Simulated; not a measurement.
# ZrNH+ (quartet): correlated methods under varied settings

Aim: run ZrNH+ (quartet) at one geometry under a spread of methods and options, and see what each costs and gives.

The runs use an electronic-structure code, Gaussian basis; the settings change from run to run.

26 further runs of the same task are left out: 8 for a known fault of the program, 8 that didn't finish, 10 set aside as unsound or not needed. Runs told in other sessions of the task aren't counted.

**1. The geometry**

The geometry is a PBE0/def2-TZVP stationary point (not a proven minimum). No spin-orbit coupling is included. Elements past krypton take def2 core potentials.

3 atoms, charge 1, spin multiplicity 4.

Atoms are counted from 1 here; the program's logs count them from 0.

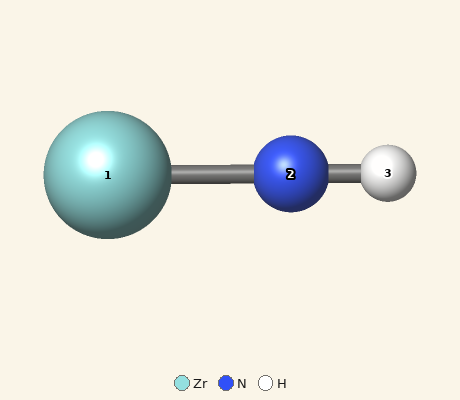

The geometry (zirconium light teal, nitrogen blue, hydrogen white); atoms are numbered from 1 in the order of the file.

**2. HF (ROHF)/def2-SVP**

in.yaml reads:

```yaml
crystal:
  periodic: [false, false, false]
  atoms:
    - {symbol: Zr, position_ang: [0.000000, 0.000000, 1.626338]}
    - {symbol: N, position_ang: [0.000000, 0.000000, -0.303487]}
    - {symbol: H, position_ang: [0.000000, 0.000000, -1.322851]}
basis:
  gaussian: {orbitals: def2-SVP}
total_charge: 1
magnetization: {spin_polarized: false, initial_magnetization: 3}
hamiltonian: {xc: hf}
scf: {lower_state_search: full}
output: {forces: true, orbitals: {seedname: orbitals}}
```

On the command line:

```
> dft run in.yaml --threads 1 --pin off --events-out ev --progress --plain --max-ram 2393MiB
```

Log, shortened:

```text
Functional definition: HF
  name "HF"
  cite "Fock, Z. Phys. 61, 126 (1930) doi:10.1007/BF01340294"
  parent pbe
[...]
525 factors; integrals over basis functions are off by at most 9.5e-4 eV
[...]
mean field -2753.99767609 eV, -101.2075478697 hartree, gradient 1.5e-8 eV, S^2 3.750000; 20 other end points of the search recorded, 0 dependent functions left out
[...]
reference -2753.99767609 eV, -101.2075478697 hartree; 11, 8 occupied and 39, 42 virtual orbitals, 525 factors
Total energy: -2753.99767609 eV, -101.2075478697 hartree
Atom 0 at     0.000000     0.000000     1.626338 Å, force    -0.000000     0.000000     0.673633 eV/Å
Atom 1 at     0.000000     0.000000    -0.303487 Å, force     0.000000    -0.000000    -1.197324 eV/Å
Atom 2 at     0.000000     0.000000    -1.322851 Å, force    -0.000000    -0.000000     0.523692 eV/Å
Dipole moment:    -0.000000     0.000000     0.643975 e Å
```

Wall time 2.8 s (1 thread of Arm Neoverse V2, shared host).

**3. MP2 on UHF/def2-SVP**

in.yaml, as its differences from that of step 2:

```diff
@@ -9,5 +9,3 @@
 total_charge: 1
-magnetization: {spin_polarized: false, initial_magnetization: 3}
-hamiltonian: {xc: hf}
-scf: {lower_state_search: full}
-output: {forces: true, orbitals: {seedname: orbitals}}
+magnetization: {spin_polarized: true, initial_magnetization: 3}
+correlation: {method: mp2, electrons: all}
```

Same command.

Log, shortened:

```text
Functional definition: HF
  name "HF"
  cite "Fock, Z. Phys. 61, 126 (1930) doi:10.1007/BF01340294"
  parent pbe
[...]
525 factors; integrals over basis functions are off by at most 9.5e-4 eV
[...]
mean field -2754.15203797 eV, -101.2132205642 hartree, gradient 7.4e-7 eV, S^2 3.757835; 14 other end points of the search recorded, 0 dependent functions left out
reference -2754.15203797 eV, -101.2132205642 hartree; 11, 8 occupied and 39, 42 virtual orbitals, 525 factors
second order -8.23664558 eV of doubles, -0.00000000 eV of singles
Total energy: -2762.38868355 eV, -101.5159117062 hartree
```

Wall time 2.5 s (1 thread of Arm Neoverse V2, shared host).

From the report: ⟨S²⟩ of the determinant 3.758 (pure quartet: 3.75).

**4. CCSD(T) on ROHF/def2-SVP**

in.yaml, as its differences from that of step 3:

```diff
@@ -9,3 +9,6 @@
 total_charge: 1
-magnetization: {spin_polarized: true, initial_magnetization: 3}
-correlation: {method: mp2, electrons: all}
+magnetization: {spin_polarized: false, initial_magnetization: 3}
+hamiltonian: {pseudopotentials: {relativity: scalar}}
+correlation: {method: ccsd_t, electrons: outside_noble_gas}
+scf: {lower_state_search: full}
+output: {forces: true}
```

The command is unchanged.

Log, shortened:

```text
Functional definition: HF
  name "HF"
  cite "Fock, Z. Phys. 61, 126 (1930) doi:10.1007/BF01340294"
  parent pbe
[...]
525 factors; integrals over basis functions are off by at most 9.5e-4 eV
[...]
mean field -2754.74285859 eV, -101.2349328214 hartree, gradient 1.5e-6 eV, S^2 3.750000; 37 other end points of the search recorded, 0 dependent functions left out
[...]
determinant -2754.74285859 eV, -101.2349328214 hartree, with singles and doubles -2759.95667400 eV, -101.4265370037 hartree
determinant -2754.72714168 eV, -101.2343552357 hartree, with singles and doubles -2759.94166461 eV, -101.4259854189 hartree
determinant -2754.09697826 eV, -101.2111971569 hartree, with singles and doubles -2759.29767053 eV, -101.4023190727 hartree
determinant -2753.84150350 eV, -101.2018086327 hartree, with singles and doubles -2758.89812593 eV, -101.3876360797 hartree
[...]
5 core orbitals not correlated: weight in the atoms' cores, before any rotation towards them, 0.982 or more for the frozen orbitals, at most 0.012 for the correlated occupied ones
reference -2754.74285859 eV, -101.2349328214 hartree; 6, 3 occupied and 39, 42 virtual orbitals, 525 factors
second order -4.70618703 eV of doubles, -0.05555747 eV of singles
cycle   1  -5.21732322 eV  change   -1.6e-7 eV  update   5.0e-6
[...]
cycle  13  -5.21731912 eV  change    1.3e-8 eV  update   3.4e-8
perturbative correction -0.20650556 eV, -0.0075889395 hartree
[...]
Total energy: -2760.16668328 eV, -101.4342547023 hartree
Relativity: scalar
Atom 0 at     0.000000     0.000000     1.626338 Å, force    -0.000000    -0.000000     0.843411 eV/Å
Atom 1 at     0.000000     0.000000    -0.303487 Å, force     0.000000    -0.000000    -0.486925 eV/Å
Atom 2 at     0.000000     0.000000    -1.322851 Å, force    -0.000000     0.000000    -0.356486 eV/Å
Dipole moment:    -0.000000     0.000000     0.411264 e Å
```

Run time: 20 s. Hardware: 1 thread of Arm Neoverse V2, shared host.

From the report: correlation -5.4238 eV; T1 0.029; largest double amplitude 0.06.

**5. CCSD on UHF/def2-SVP**

in.yaml reads:

```yaml
crystal:
  periodic: [false, false, false]
  atoms:
    - {symbol: Zr, position_ang: [0.000000, 0.000000, 1.626338]}
    - {symbol: N, position_ang: [0.000000, 0.000000, -0.303487]}
    - {symbol: H, position_ang: [0.000000, 0.000000, -1.322851]}
basis:
  gaussian: {orbitals: def2-SVP}
total_charge: 1
magnetization: {spin_polarized: true, initial_magnetization: 3}
correlation: {method: ccsd, electrons: outside_noble_gas}
output: {forces: true}
```

The command is unchanged.

Log, shortened:

```text
Functional definition: HF
  name "HF"
  cite "Fock, Z. Phys. 61, 126 (1930) doi:10.1007/BF01340294"
  parent pbe
[...]
525 factors; integrals over basis functions are off by at most 9.5e-4 eV
[...]
mean field -2754.15203797 eV, -101.2132205642 hartree, gradient 7.4e-7 eV, S^2 3.757835; 27 other end points of the search recorded, 0 dependent functions left out
determinant -2754.15203797 eV, -101.2132205642 hartree, with singles and doubles -2759.27875933 eV, -101.4016240991 hartree
determinant -2754.13519689 eV, -101.2126016658 hartree, with singles and doubles -2759.26363598 eV, -101.4010683261 hartree
determinant -2753.48878299 eV, -101.1888463932 hartree, with singles and doubles -2758.60381319 eV, -101.3768202860 hartree
determinant -2753.27961681 eV, -101.1811596776 hartree, with singles and doubles -2758.23235749 eV, -101.3631695408 hartree
[...]
determinant -2754.13519689 eV, -101.2126016658 hartree, with singles and doubles -2759.26734584 eV, -101.4012046610 hartree
5 core orbitals not correlated: weight in the atoms' cores, before any rotation towards them, 0.982 or more for the frozen orbitals, at most 0.012 for the correlated occupied ones
reference -2754.15203797 eV, -101.2132205642 hartree; 6, 3 occupied and 39, 42 virtual orbitals, 525 factors
second order -4.66581431 eV of doubles, -0.00000000 eV of singles
cycle   1  -5.13000098 eV  change   -5.6e-7 eV  update   5.3e-6
[...]
cycle  10  -5.12999922 eV  change    2.2e-8 eV  update   3.0e-8
[...]
Total energy: -2759.28203719 eV, -101.4017445582 hartree
Atom 0 at     0.000000     0.000000     1.626338 Å, force     0.000000    -0.000000     0.713089 eV/Å
Atom 1 at     0.000000     0.000000    -0.303487 Å, force    -0.000000     0.000000    -0.450768 eV/Å
Atom 2 at     0.000000     0.000000    -1.322851 Å, force    -0.000000    -0.000000    -0.262320 eV/Å
Dipole moment:     0.000000     0.000000     0.470685 e Å
```

Run time: 19 s. Hardware: 1 thread of Arm Neoverse V2, shared host.

From the report: ⟨S²⟩ of the determinant 3.758 (pure quartet: 3.75); correlation -5.1300 eV; T1 0.028; largest double amplitude 0.06.

**6. CISD/def2-SVPD**

in.yaml reads:

```yaml
crystal:
  periodic: [false, false, false]
  atoms:
    - {symbol: Zr, position_ang: [0.000000, 0.000000, 1.626338]}
    - {symbol: N, position_ang: [0.000000, 0.000000, -0.303487]}
    - {symbol: H, position_ang: [0.000000, 0.000000, -1.322851]}
basis:
  gaussian: {orbitals: def2-SVPD}
total_charge: 1
magnetization: {spin_polarized: false, initial_magnetization: 3}
correlation: {active_space: {ras: {orbitals: [3, 3, 51], electrons: 9, max_holes: 2, max_particles: 2}, fixed_orbitals: true}}
output: {forces: true}
```

Launched as before.

Log, shortened:

```text
Functional definition: HF
  name "HF"
  cite "Fock, Z. Phys. 61, 126 (1930) doi:10.1007/BF01340294"
  parent pbe
[...]
592 factors; integrals over basis functions are off by at most 1.3e-3 eV
[...]
mean field -2754.07146355 eV, -101.2102595087 hartree, gradient 2.8e-6 eV, S^2 3.750000; 16 other end points of the search recorded, 0 dependent functions left out
reference -2754.07146355 eV, -101.2102595087 hartree; 11, 8 occupied and 51, 54 virtual orbitals, 592 factors
state -2759.23978868 eV, -101.4001919541 hartree
[...]
Total energy: -2759.23978868 eV, -101.4001919541 hartree
Atom 0 at     0.000000     0.000000     1.626338 Å, force     0.000000     0.000000     1.059017 eV/Å
Atom 1 at     0.000000     0.000000    -0.303487 Å, force     0.000000     0.000000    -1.060233 eV/Å
Atom 2 at     0.000000     0.000000    -1.322851 Å, force    -0.000000    -0.000000     0.001216 eV/Å
Dipole moment:     0.000000    -0.000000     0.506931 e Å
```

Wall time 33 s (1 thread of Arm Neoverse V2, shared host); peak memory 0.44 GiB.

From the report: 80,783 determinants.

**7. All runs side by side**

| level | correlated | functions | energy (eV) | time |
| --- | --- | --- | --- | --- |
| HF (ROHF)/def2-SVP |  | 50 | -2753.9977 | 2.8 s |
| MP2 on UHF/def2-SVP | all | 50 | -2762.3887 | 2.5 s |
| CCSD(T) on ROHF/def2-SVP (relativity set) | outside noble gas | 50 | -2760.1667 | 20 s |
| CCSD on UHF/def2-SVP | outside noble gas | 50 | -2759.2820 | 19 s |
| CISD/def2-SVPD | outside noble gas | 62 | -2759.2398 | 33 s |

**8. Results**

```
quantity                       value
    runs                           5
quickest  MP2 on UHF/def2-SVP, 2.5 s
 slowest        CISD/def2-SVPD, 33 s
```

In words: Total energies in different bases, with other cores or another treatment of relativity can't be set against each other. CISD/def2-SVPD took 13 times as long as MP2 on UHF/def2-SVP; the jobs differ in more than the method.
